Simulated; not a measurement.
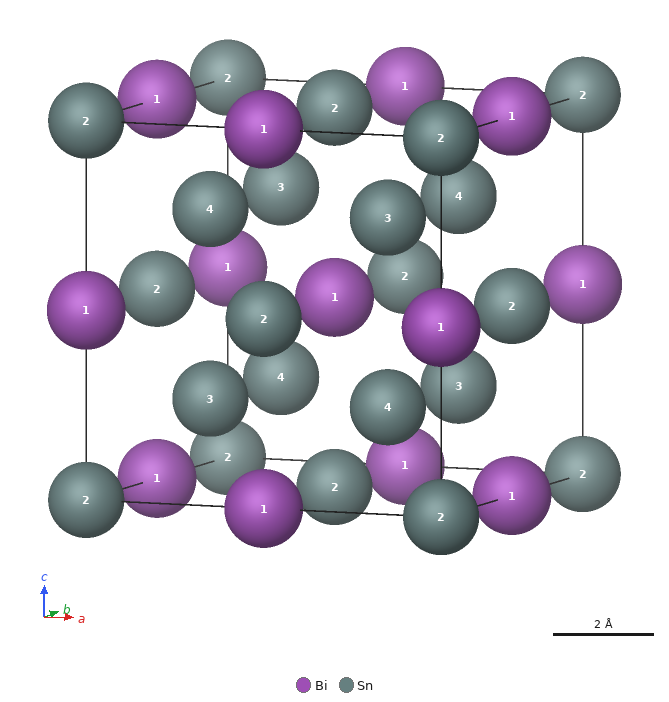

The structure as given in the input (spheres-only view of the cell 4 times as large as that of the calculation, set on its symmetry axes, seen slightly off an axis; atoms are numbered from 1 in the order of the input). An atom can appear more than once, as a periodic image.

Sn3Bi: single-point calculation

System: Sn3Bi (Fm-3m, 4 atoms in the cell).
Method: DFT PBEsol, scalar-relativistic, plane waves, PAW, no spin polarisation.

The structure derives from a Materials Project entry. It belongs to a series of runs on one base structure; here: states of the whole zone by energy, transport at constant relaxation time. Figures and captions count atoms from 1; the log counts them from 0 in places.

Input file:
```yaml
crystal:
  lattice:
    - [0.0, 3.8490164463, 3.8490164463]
    - [3.8490164463, 0.0, 3.8490164463]
    - [3.8490164463, 3.8490164463, 0.0]
  atoms:
    - { symbol: Bi, position: [0.5, 0.5, 0.5] }
    - { symbol: Sn, position: [0.0, 0.0, 0.0] }
    - { symbol: Sn, position: [0.25, 0.25, 0.25] }
    - { symbol: Sn, position: [0.75, 0.75, 0.75] }
basis:
  ecutwfc: 420
  ecutrho_ratio: 4
kpoints:
  mp_grid: { grid: [8, 8, 8] }
hamiltonian:
  xc: pbesol
scf:
  occupations: { method: gaussian, width: 0.05 }
output:
  forces: true
  stress: true
  eigenvalues: true
  states_by_energy: { minimum_broadening: 0.05 }
```

Hardware: 4 threads of Arm Neoverse V1, 24 GiB of memory available, shared host.

Run as:
```bash
dft run input.yaml --threads 4 --pin off --max-ram 9216MiB --backend cpu --events-out ev --progress --plain --runs-dir out
```

What the program printed:
```
Engine: dft, aarch64-unknown-linux-gnu
Pseudopotentials: kind: paw
Pseudopotential: Bi, paw, valence charge 15, recommended cutoff 420 eV (normal), Bi.paw
Pseudopotential: Sn, paw, valence charge 14, recommended cutoff 420 eV (normal), Sn.paw
Functional definition: PBEsol
  exchange = pbesol_x
  correlation = pbesol_c
Crystal: 4 atoms, lattice volume = 114.046 Å³
Basis set: ecut = 420 eV, 2229 PW (Γ), exchange–correlation on 80×80×80 points (8 copies of the dense FFT grid, shifted against one another)
Bands: 35, of which v1, the nominal top of the filled ones, is band 29 counted from 1 (28 counted from 0)
Symmetry: 48 space group operations
Space group: Fm-3m (ITA 225), of the structure as read, at distance tolerance 4.8e-5 Å
k-points: 29 of 512
Non-local potential: Bi, projectors of the file, l = 0: 2, l = 1: 2, l = 2: 2, l = 3: 2
Non-local potential: Sn, projectors of the file, l = 0: 2, l = 1: 2, l = 2: 2, l = 3: 2
PAW form: soft (Blöchl's): semilocal exchange-correlation on the pseudo side does not see the compensation charge
PAW frozen core: Bi, regenerated for the run's functional, and the local potential with it (the file was generated under x = pbe(κ = 0.804, μ = 0.2195149727645171), c = pbe(β = 0.06672455060314922))
PAW frozen core: Sn, regenerated for the run's functional, and the local potential with it (the file was generated under x = pbe(κ = 0.804, μ = 0.2195149727645171), c = pbe(β = 0.06672455060314922))
PAW one-centre angular grid: Bi, 590 points (default); XC on 64 Gauss nodes
PAW one-centre angular grid: Sn, 590 points (default); XC on 64 Gauss nodes
Initial density: superposition of atomic densities (neutral atoms: chi_scale 0, normalization atom), corrected by the library's trained network
Initial wavefunctions: pseudopotential atomic-orbital guess
Functional: x = pbesol(κ = 0.804, μ = 0.12345679012345678), c = pbesol(β = 0.046)
SCF iter   1: F=—  HF=-30091.139929 eV  |F-HF|=—  |Δ(HF+E_count)|=         —  Δρ=2.41e-3  dr2=4.27e-3  ethr=1.77e-3  ⟨swp⟩=9.3  Hψ=5082  notcnv=0
preconditioner: auto → Kerker (q_TF=auto, 2.430 Å⁻¹)  [metal: Δε(μ)=0.028 eV  Ē_g=19.258 eV  σ=0.050 eV  W_gap=0.29  n_scr=26 (ndim 8)  ℏωp=26.3 eV  f_vac=0.000  D(μ)=2.63/eV (n_scr^D=14)]
SCF iter   2: F=—  HF=-30091.137594 eV  |F-HF|=—  |Δ(HF+E_count)|=   2.33e-3  Δρ=1.03e-3  dr2=9.00e-4  ethr=7.49e-6  ⟨swp⟩=2.2  Hψ=1998  notcnv=0  defer=12
SCF iter   3: F=—  HF=-30091.137302 eV  |F-HF|=—  |Δ(HF+E_count)|=   2.92e-4  Δρ=2.11e-4  dr2=5.33e-5  ethr=1.58e-6  ⟨swp⟩=2.3  Hψ=1790  notcnv=0  defer=12
SCF iter   4: F=—  HF=-30091.137309 eV  |F-HF|=—  |Δ(HF+E_count)|=   6.70e-6  Δρ=5.44e-5  dr2=4.53e-6  ethr=9.34e-8  ⟨swp⟩=2.4  Hψ=1394  notcnv=0  defer=12
SCF iter   5: F=—  HF=-30091.137308 eV  |F-HF|=—  |Δ(HF+E_count)|=   8.52e-7  Δρ=1.77e-5  dr2=3.63e-7  ethr=7.95e-9  ⟨swp⟩=2.1  Hψ=1780  notcnv=0  defer=12
SCF iter   6: F=-30091.137308 eV  HF=-30091.137308 eV  |F-HF|=2.06e-9  |Δ(HF+E_count)|=   3.99e-8  Δρ=2.33e-6  dr2=6.70e-9  ethr=1.75e-10  ⟨swp⟩=8.8  Hψ=4301  notcnv=0
SCF 1 converged in 6 iterations: F = -30091.137308 eV  dr2 = 6.70e-9
  greatest PAW one-centre occupation: 0.992 electrons in one spin orbital (limit 2), on the Sn atom at site 1 (counted from 0), in its partial waves of l = 2
```

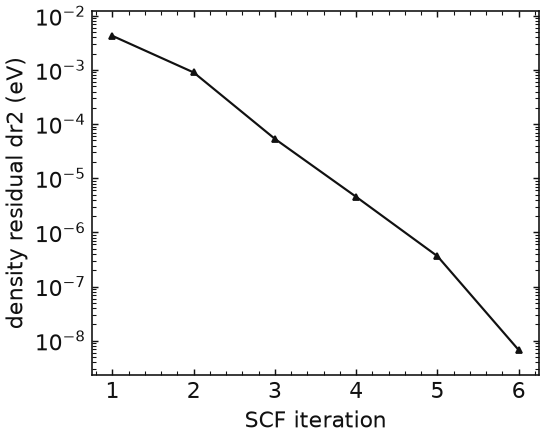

Convergence of the self-consistent field: density residual dr2 against the SCF iteration. The residual falls at every step.

```
NSCF: frozen V_eff on 8 k-points
SCF converged after 6 iterations
Free energy (F): -30091.137308 eV
Harris-Foulkes:  -30091.137308 eV  (|F-HF|=2.06e-9)
Internal energy: -30091.134083 eV  (E = F + TS)
E sigma→0 (E₀):  -30091.135696 eV
Entropy (-TS):   -0.003224 eV (-0.806 meV/atom)
Fermi energy:    10.678914 eV
--- Per-component energies (eV) ---
  E_band       = -339.965218
  E_kinetic    = 860.361904
  E_local      = -3911.344598  (includes V_loc(G=0)·N_el)
  E_nonlocal   = 469.114681
  E_hartree    = 2010.057333
  E_xc         = -1288.887366
  E_vxc        = -435.451842  (∫ρ·V_xc dr)
  E_paw        = -22699.474213  (= ΣΔE_a)
  E_vpaw       = -1342.761292  (= ΣTr[D̂ρ^β])
  E_aug_tail   = -0.000474  (compensation charges beyond the density's cutoff)
  E_ewald      = -5531.905623
  E_core_change = 0.944272  (= ΣΔE_core)
  E_smearing   = -0.003224  (= −TS)
  E_closure    = 0.000000  (closes the sum)
  Σ components = -30091.137308   (vs F -30091.137308, Δ=0.00e0)
--- Forces (eV/Å), atoms counted from 1 ---
  atom   1  Bi     0.00000000    -0.00000000     0.00000000
  atom   2  Sn    -0.00000000     0.00000000    -0.00000000
  atom   3  Sn     0.00000000     0.00000000     0.00000000
  atom   4  Sn    -0.00000000     0.00000000     0.00000000
  max |Σ_I F_I| component: 1.16e-18 eV/Å
--- Stress (GPa, compression-positive) ---
       -2.376602       0.000000       0.000000
        0.000000      -2.376602      -0.000000
        0.000000       0.000000      -2.376602
  P = ⅓ Tr σ = -2.3766 GPa (-23.766 kbar)
--- Band table (eV; the first three rows and the last of 29) ---
  k-point 0: bands = ["-12.0707", "-12.0707", "-12.0707", "-12.0576", "-12.0576", "-10.6982", "-10.6982", "-10.6982", "-10.6936", "-10.6936", "-10.6519", "-10.6519", "-10.6519", "-10.5986", "-10.5986", "-10.5945", "-10.5945", "-10.5693", "-10.5693", "-10.5693", "-1.4345", "3.1077", "5.4602", "7.3567", "8.7354", "8.7354", "8.7354", "9.3326", "9.3326", "9.3326", "10.0515", "10.0515", "10.0515", "14.5111", "14.5111"]
  k-point 1: bands = ["-12.0708", "-12.0708", "-12.0706", "-12.0572", "-12.0572", "-10.7018", "-10.7018", "-10.7018", "-10.6906", "-10.6906", "-10.6481", "-10.6481", "-10.6420", "-10.5997", "-10.5997", "-10.5971", "-10.5971", "-10.5762", "-10.5686", "-10.5686", "-1.3397", "2.9850", "5.2322", "6.9109", "8.1621", "8.4046", "8.4046", "9.6226", "9.6226", "10.0775", "10.0775", "10.4958", "11.0190", "14.9773", "14.9773"]
  k-point 2: bands = ["-12.0709", "-12.0709", "-12.0703", "-12.0565", "-12.0565", "-10.7091", "-10.7091", "-10.7022", "-10.6818", "-10.6818", "-10.6403", "-10.6403", "-10.6304", "-10.6065", "-10.6065", "-10.6007", "-10.6007", "-10.5888", "-10.5670", "-10.5670", "-1.0732", "2.6176", "4.6709", "6.1888", "8.0919", "8.0919", "8.4650", "9.2016", "9.2016", "10.9833", "10.9833", "12.0983", "12.9945", "14.7961", "16.1421"]
  k-point 28: bands = ["-12.0713", "-12.0706", "-12.0706", "-12.0560", "-12.0548", "-10.7202", "-10.7050", "-10.7050", "-10.6732", "-10.6581", "-10.6410", "-10.6410", "-10.6249", "-10.6216", "-10.6131", "-10.6096", "-10.6096", "-10.5774", "-10.5774", "-10.5547", "-0.2113", "3.0411", "3.0411", "3.1150", "8.2852", "8.3868", "8.6949", "8.6949", "12.8885", "12.8885", "13.4622", "13.5012", "14.4399", "14.5305", "14.7246"]
```

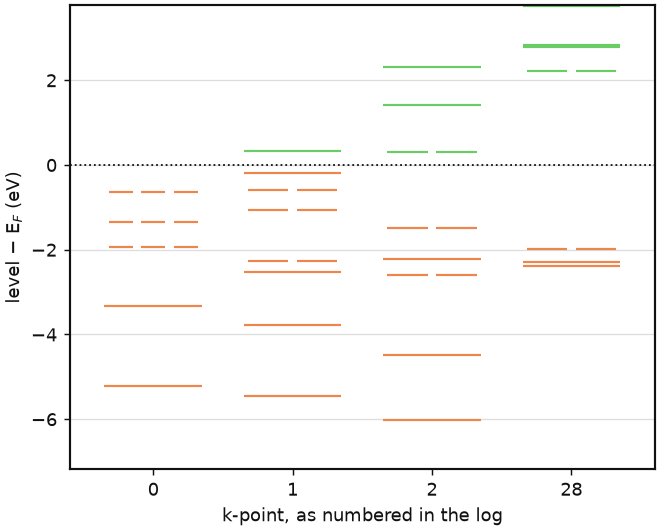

Kohn–Sham levels near the Fermi level (dotted) at the few k-points that the log prints; levels within 0.02 eV of each other stand side by side. The system is metallic on the full mesh.

Summary:

| quantity | value |
| --- | --- |
| outcome | converged |
| space group (tolerance 0.01 Å) | Fm-3m (225) |
| electrons treated | 57 |
| free energy | −30091.1373 eV |
| Fermi energy | 10.679 eV |
| gap on the k-point mesh | none (metallic) |
| pressure | −2.38 GPa |
| largest force (length of the vector) | under 0.001 eV/Å |
| wall time | 5.6 min (CPU time 20 min) |
| peak memory | 1.1 GiB |

Notes:

Spin–orbit coupling is left out, which matters for Bi.
